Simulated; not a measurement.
# GaN (F-43m):Cr_Ga, thermodynamic levels from a 54-atom cell, part 2 of 2

Charge states of Cr_Ga in GaN (F-43m), set against the band edges. Model: a cell of 54 host atoms with 1 Ga taken out and 1 Cr put in.

Place-levels on r2SCAN runs: charge-transition levels and formation energies with image-charge correction and potential alignment at the atomic sites; PAW set soft_1.

So far: Starting point; Charge states.

### 3. place-levels, r2SCAN

A charged cell interacts with its images and the background, and its potential has another zero than the host's. place-levels removes the first by a point-charge model, screened by the static dielectric constant since the ions have relaxed around the charge, and the second by comparing potentials at atoms far from the defect.

The host is a run of the defect-free crystal in the same cutoffs, grids and k-points, so that basis and sampling errors cancel in part in the differences. The host is run in a cell of 2 atoms on a matching mesh. Its band edges are searched through the zone by a band path, so the gap is smaller than, or equal to, that on the mesh. Chemical potentials are energies per atom of Ga (alpha-Ga (Cmce)) and Cr (bcc, antiferromagnetic), run with the same functional and cutoff.

The input, levels.point.yaml:

```yaml
host:
  run: host.point.run
states: [qm1.point.run, qm1_M4.point.run, q0_M3.point.run, qp1.point.run, qp1_M2.point.run]
geometry_from:
  qm1.point.run: qm1.relax_smeared.run
  qm1_M4.point.run: qm1_M4.relax.run
  q0_M3.point.run: q0_M3.relax.run
  qp1.point.run: qp1.relax_smeared.run
  qp1_M2.point.run: qp1_M2.relax.run
  host.point.run: host.relax.run
chemical_potentials:
  Ga:
    energy: -3790.270342
    dataset: <sha256 of the dataset>
  Cr:
    energy: -3382.701291
    dataset: "<sha256 of the dataset>"
epsilon: 6.0
static_epsilon: 10.56
vertical:
  - { from: qm1.point.run, to: qm1.point_neutral.run }
  - { from: qm1_M4.point.run, to: qm1_M4.point_neutral.run }
  - { from: qp1.point.run, to: qp1.point_neutral.run }
  - { from: qp1_M2.point.run, to: qp1_M2.point_neutral.run }
```

Run with:

```sh
$ dft place-levels levels.point.yaml -- --threads 4 --pin off --max-ram 15073MiB
```

What it wrote:

```text
[... repeated set-up lines and file paths are left out, and long positions are rounded to six places ...]
(+1/0) 1.847 eV above the valence edge, 0.321 eV under the conduction edge
(0/-1) 2.214 eV above the valence edge (+2.728 eV without the band-filling correction), in the conduction band
formation energy of charge +1: -0.497 eV with the Fermi level at the valence edge
formation energy of charge 0: +1.350 eV with the Fermi level at the valence edge
formation energy of charge -1: +3.564 eV with the Fermi level at the valence edge
vertical -1 to 0: no energy, since no alignment is typed
  the change from vertical[0].from (qm1.point.run) to vertical[0].to (qm1.point_neutral.run): by its potential at epsilon 6 it stands at 0.370 0.706 0.671, with an rms radius of about 2.7 Å (1.7 1.7 1.2 Å across the planes of the cell's vectors); [...]
vertical -1 to 0: no energy, since no alignment is typed
  the change from vertical[1].from (qm1_M4.point.run) to vertical[1].to (qm1_M4.point_neutral.run): by its potential at epsilon 6 it stands at 0.353 0.740 0.687, with an rms radius of about 1.5 Å (0.7 1.2 0.6 Å across the planes of the cell's vectors); [...]
vertical +1 to 0: no energy, since no alignment is typed
  the change from vertical[2].from (qp1.point.run) to vertical[2].to (qp1.point_neutral.run): by its potential at epsilon 6 it stands at 0.384 0.719 0.720, with an rms radius of about 2.6 Å (1.5 1.5 1.5 Å across the planes of the cell's vectors); [...]
vertical +1 to 0: no energy, since no alignment is typed
  the change from vertical[3].from (qp1_M2.point.run) to vertical[3].to (qp1_M2.point_neutral.run): by its potential at epsilon 6 it stands at 0.381 0.714 0.716, with an rms radius of about 2.2 Å (1.3 1.3 1.3 Å across the planes of the cell's vectors); [...]
  edges by r2scan, gap 2.168 eV; the host is sampled to repeats of 19.08 Å
  the defect's cells are sampled to repeats of 19.08 Å, like sampling
  charge +1: -112364.5365 eV with its correction of +0.250 eV, at epsilon 10.56, aligned at sites: +0.0181 eV, mean over 19 atomic sites at or beyond 4.77 Å from the defect at [0.3333, 0.6667, 0.6667], with +0.000000 for the charge's moments and without [...]
  charge 0: +0.000 eV for its dipole among its images, +0.000 omitted
  charge -1: -112341.0615 eV with its correction of +0.148 eV, at epsilon 10.56, aligned at sites: +0.0839 eV, mean over 19 atomic sites at or beyond 4.77 Å from the defect at [0.3333, 0.6667, 0.6667], with +0.000000 for the charge's moments and without [...]
  charge +1: states[3] (qp1.point.run) stands 1.487 eV higher, with a moment of 0.00 μB against 2.00
  states[3] (qp1.point.run): levels filled in part (TS 0.010 eV): its energy is of no whole electron's
  charge -1: states[0] (qm1.point.run) stands 1.610 eV higher, with a moment of 0.00 μB against 4.00
  states[0] (qm1.point.run): levels filled in part (TS 0.010 eV): its energy is of no whole electron's
  of states[4] (qp1_M2.point.run): its alignment with the host at atomic sites is doubtful: the mean over the far sites moves by -0.1390 eV from their farther parts to their nearer, more than 0.05 eV. [...]
  of states[2] (q0_M3.point.run): stability_check_not_made
  of states[1] (qm1_M4.point.run): a band-filling correction moves a carrier to the host's band edge, which changes its energy by -0.515 eV; [...]
  of states[3] (qp1.point.run): it parts from the run at its places by a charge that spreads by about 1.5 Å along one vector (1.3 Å or more is wide), by its potential at epsilon 6, taken for that of held ions (one typed too small widens it), where the cell [...]
  of states[0] (qm1.point.run): it parts from the run at its places by a charge that spreads by about 1.7 Å along one vector (1.3 Å or more is wide), by its potential at epsilon 6, taken for that of held ions (one typed too small widens it), where the cell [...]
  vertical[0].from (qm1.point.run): levels filled in part (TS 0.010 eV): its energy is of no whole electron's
  of vertical[0].from (qm1.point.run): it parts from the run at its places by a charge that spreads by about 1.7 Å along one vector (1.3 Å or more is wide), by its potential at epsilon 6, taken for that of held ions (one typed too small widens it), where the [...]
  of vertical[0].to (qm1.point_neutral.run): stability_check_not_made
  of vertical[1].from (qm1_M4.point.run): stability_check_not_made
  of vertical[1].to (qm1_M4.point_neutral.run): stability_check_not_made
  vertical[2].from (qp1.point.run): levels filled in part (TS 0.010 eV): its energy is of no whole electron's
  of vertical[2].from (qp1.point.run): it parts from the run at its places by a charge that spreads by about 1.5 Å along one vector (1.3 Å or more is wide), by its potential at epsilon 6, taken for that of held ions (one typed too small widens it), where the [...]
  of vertical[2].to (qp1.point_neutral.run): stability_check_not_made
  of vertical[3].from (qp1_M2.point.run): stability_check_not_made
  of vertical[3].to (qp1_M2.point_neutral.run): stability_check_not_made
```

Run time: 0.62 s. Hardware: 4 threads of Arm Neoverse V1, shared host.

Levels between the charges placed, in eV above the valence top:

|  | gap (eV) | (+1/0) | (0/−1) |
| --- | --- | --- | --- |
| r2SCAN | 2.17 | 1.85 | 2.21 |

Corrections by state:

| charge | moment (μB) | image terms and alignment (eV) | band filling (eV) | ε used | over the lowest of its charge, as the program ranks them, band filling apart (eV) |
| --- | --- | --- | --- | --- | --- |
| +1 | 2.0 | 0.250 | - | 10.56 | 0.000 |
| 0 | 3.0 | 0.000 | - | - | 0.000 |
| −1 | 4.0 | 0.148 | -0.515 | 10.56 | 0.000 |
| +1 | 0.0 | 0.237 | - | 10.56 | 1.487 |
| −1 | 0.0 | 0.136 | - | 10.56 | 1.610 |

The charged structures listed were also run neutral, and place-levels reads from each pair, by the potential or the spins, how wide the charge is by which they differ; that can be the carrier of either run.

| charge | rms radius (Å) | spread where it is widest against the cell (Å) | wide from (Å) | reading |
| --- | --- | --- | --- | --- |
| +1 | 2.2 | 1.30 | 1.35 | narrow |
| −1 | 1.5 | 1.22 | 1.35 | narrow |

The neutral runs of these pairs need not share the spin of the lowest neutral state, and very wide values only mean spread over the cell.

From the program's caveats on the states, each cut to its opening words:

- charge +1 (2 μB): its alignment with the host at atomic sites is doubtful: the mean over the far sites moves by -0.1390 eV from their farther parts to their nearer, more than [...]
- charge +1 (2 μB), 0 (3 μB), −1 (4 μB): flagged: stability check not made
- charge −1 (4 μB): a band-filling correction moves a carrier to the host's band edge, which changes its energy by -0.515 eV
- charge −1 (4 μB): its alignment with the host at atomic sites is doubtful: the mean over the far sites moves by +0.1373 eV from their farther parts to their nearer, more than [...]
- charge +1: it parts from the run at its places by a charge that spreads by about 1.5 Å along one vector (1.3 Å or more is wide), by its potential at epsilon 6, taken for [...]
- charge +1: its alignment with the host at atomic sites is doubtful: the mean over the far sites moves by -0.1423 eV from their farther parts to their nearer, more than [...]
- charge −1: it parts from the run at its places by a charge that spreads by about 1.7 Å along one vector (1.3 Å or more is wide), by its potential at epsilon 6, taken for [...]

The host's formation energy from the elements is -0.646 eV per atom; it sets how far the chemical potentials can move.

Limit set by the element alone; other compounds of these elements are not counted. Chemical potentials from the elements' reference states: Ga 0.00 eV, N -1.29 eV, Cr 0.00 eV. Formation energies (Ga-rich), with the Fermi level at the valence top and at the conduction bottom (gap 2.17 eV):

| charge | at valence top (eV) | at conduction bottom (eV) | correction included (eV) |
| --- | --- | --- | --- |
| +1 | -0.50 | 1.67 | 0.25 |
| 0 | 1.35 | 1.35 | 0.00 |
| −1 | 3.56 | 1.40 | -0.37 |

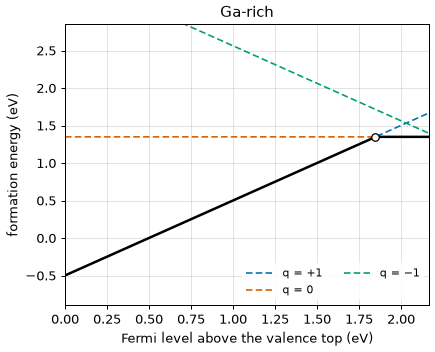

Formation energy against Fermi level; the thick line follows the lowest charge state and circles mark the transition levels.

Limit set by the element alone; other compounds of these elements are not counted. Chemical potentials from the elements' reference states: N 0.00 eV, Ga -1.29 eV, Cr 0.00 eV. Formation energy by charge state (N-rich; gap 2.17 eV):

| charge | at valence top (eV) | at conduction bottom (eV) | correction included (eV) |
| --- | --- | --- | --- |
| +1 | -1.79 | 0.38 | 0.25 |
| 0 | 0.06 | 0.06 | 0.00 |
| −1 | 2.27 | 0.10 | -0.37 |

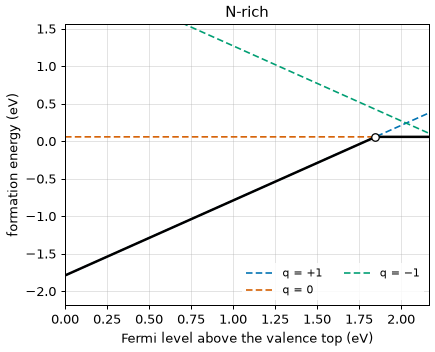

Formation energy against Fermi level; the thick line follows the lowest charge state and circles mark the transition levels.

### 4. Outcome

| Property | Result |
| --- | --- |
| gap of the host | 2.17 eV (r2SCAN) |
| level (plus 1/0) | 1.85 eV above the valence top |
| level (0/minus 1) | 2.21 eV above the valence top, past the conduction bottom (2.73 eV above the valence top without the band-filling term) |
| lowest of the charges placed, just above the valence top (0.02 eV) | +1 |
| lowest of the charges placed, just below the conduction bottom (0.02 eV) | 0 |
| lowest formation energy at mid-gap of the charges run, Ga-rich | 0.59 eV |
| lowest formation energy at mid-gap of the charges run, N-rich | -0.70 eV |

In words: Of the charges placed (−1, 0 and +1), the lowest changes at 1.85 eV (+1/0) above the valence top, in a gap of 2.17 eV. Charges above +1 were not placed, so these runs say nothing of levels that involve them. States placed: +1 at 2 μB and 0 μB; 0 at 3 μB; −1 at 4 μB and 0 μB. Other spin states or structures, where not listed, weren't placed. The program finds carriers beyond a band edge of the host and adds a band-filling term at charge −1 (-0.51 eV); steps to such a charge show no bound level, and a defect level inside a band would be read the same way. Cr is taken at its element; compounds, which aren't counted here, bound the chemical potentials and would shift these formation energies. The program doubts the alignment of potentials for at least one state, a sign that the cell is small. Limits: r2SCAN makes the gap too small and tends to spread out bound carriers; where a gas molecule sets a chemical potential or the host's formation energy, its binding is uncorrected.

[Logs are printed without paths, hosts, clocks, repeated set-up lines and the standing remarks that a program may print on its own settings, such as how far it seeks lower states.]

[Hosts, paths, dates, database ids (printed as entryN), source tags and the programs' standing remarks are cut or masked in the printed files.]

[Where a table of states has a column of steps, it counts the stored structures, which are thinned; the runs took as many ionic steps or more.]

[A defect's name tells the site on which it was built; relaxed atoms can leave that site.]

[For some hosts the program warned that the k-mesh of the response run may be too coarse for force constants and the static dielectric constant; such warnings are not shown here.]
